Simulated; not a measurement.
SrFe₂As₂

Input

```
crystal:
  lattice:
    - [5.55, 0.0, 0.0]
    - [0.0, 5.55, 0.0]
    - [2.775, 0.0, 6.18]
  atoms:
    - { symbol: Sr, position: [0.0, 0.0, 0.0] }
    - { symbol: Sr, position: [0.5, 0.5, 0.0] }
    - { symbol: Fe, position: [0.0, 0.25, 0.5] }
    - { symbol: Fe, position: [0.5, 0.75, 0.5] }
    - { symbol: Fe, position: [0.5, 0.25, 0.5] }
    - { symbol: Fe, position: [0.0, 0.75, 0.5] }
    - { symbol: As, position: [0.64, 0.0, 0.72] }
    - { symbol: As, position: [0.14, 0.5, 0.72] }
    - { symbol: As, position: [0.36, 0.0, 0.28] }
    - { symbol: As, position: [0.86, 0.5, 0.28] }
scf:
  occupations: { method: gaussian, width: 0.05 }
output:
  forces: true
  stress: true
  write_density: true
  write_potential: true
  elf: true
  volumetric_format: npy
hamiltonian:
  xc: pbe
relax:
  f_tol: 0.01
  cell: { stress_tol: 0.05 }
kpoints:
  mp_grid: { grid: [8, 8, 6] }
```

Launched as:

```sh
dft run input.yaml --threads 8 --pin off --max-ram 16384MiB --backend cpu --events-out ev --progress --plain --runs-dir out
```

The fields are those of the relaxed geometry.

Space group I4/mmm; computed without spin polarisation.

The calculation used an electronic-structure code, DFT PBE, scalar-relativistic, plane waves, PAW.

The density is the valence pseudo-density of a PAW calculation; it isn't the true density close to the nuclei.

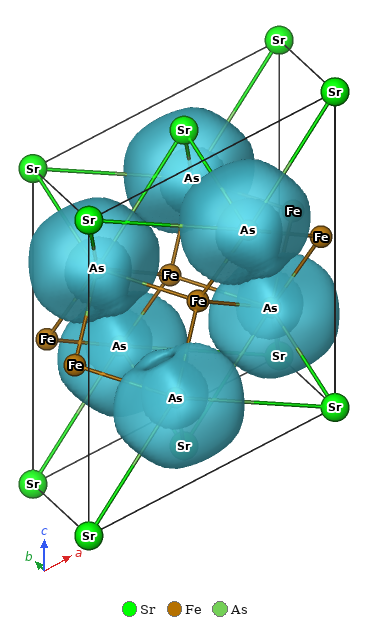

Figure 1. Isosurface of the electron localisation function at 0.55 (cyan), seen slightly off an axis. Core shells and regions of very low density are left out. Sticks mark near contacts.

### Identify the bonds, lone pairs and shells in this picture.

The surface consists of four regions wrapped around As (the valence shell of each), counted in one cell of 10 atoms. Any copies at cell faces, edges or corners count once.


Fe–As (2.31 Å): the ELF is about 0.45 at the midpoint. Sr–As (3.28 Å): the ELF is about 0.15 at the midpoint; no shared electron pair shows on this line.

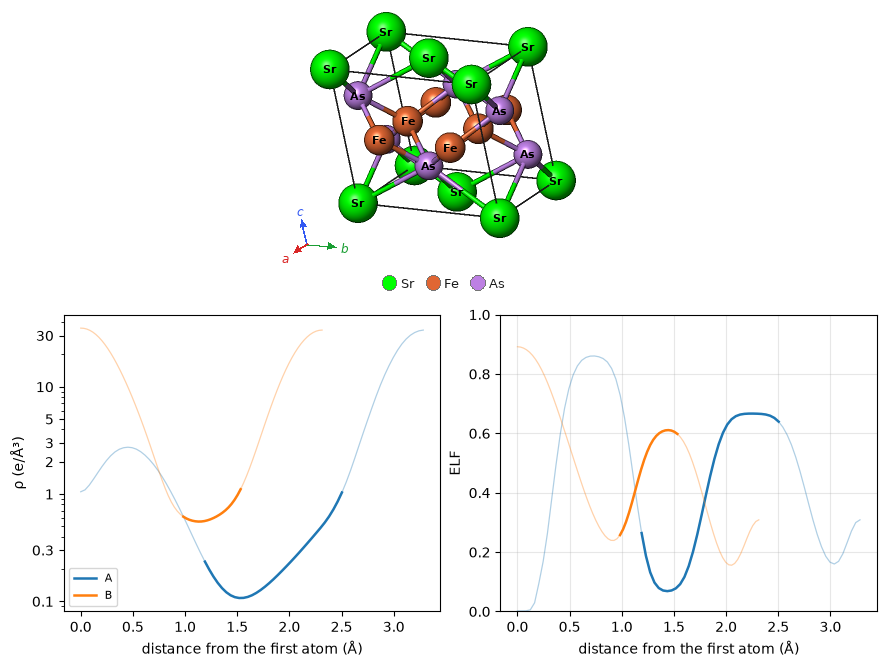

Figure 2. Valence charge density (pseudo) and ELF along straight lines between neighbouring atoms. Thin, pale parts lie inside the atomic spheres. The structure is drawn too.

### Which curve belongs to which contact (Fe–As and Sr–As)? The first atom named is at distance zero.

Curve A: Sr–As (3.28 Å): the density is about 0.11 e/Å³ at the midpoint; the ELF is about 0.15 at the midpoint: no shared electron pair shows on this line. Curve B: Fe–As (2.31 Å): ρ is about 0.56 e/Å³ halfway; the ELF is about 0.45 at the midpoint.

### Does the calculation give a band gap?

It is gapless in this calculation (a metal or semimetal).

The PBE cell relaxation behind this (10 atoms in its input) took 62 s of wall time on 8 threads of Intel Xeon 6975P-C (Granite Rapids), with a peak memory of 2.1 GiB. The host was shared with other jobs. The program was a development build.
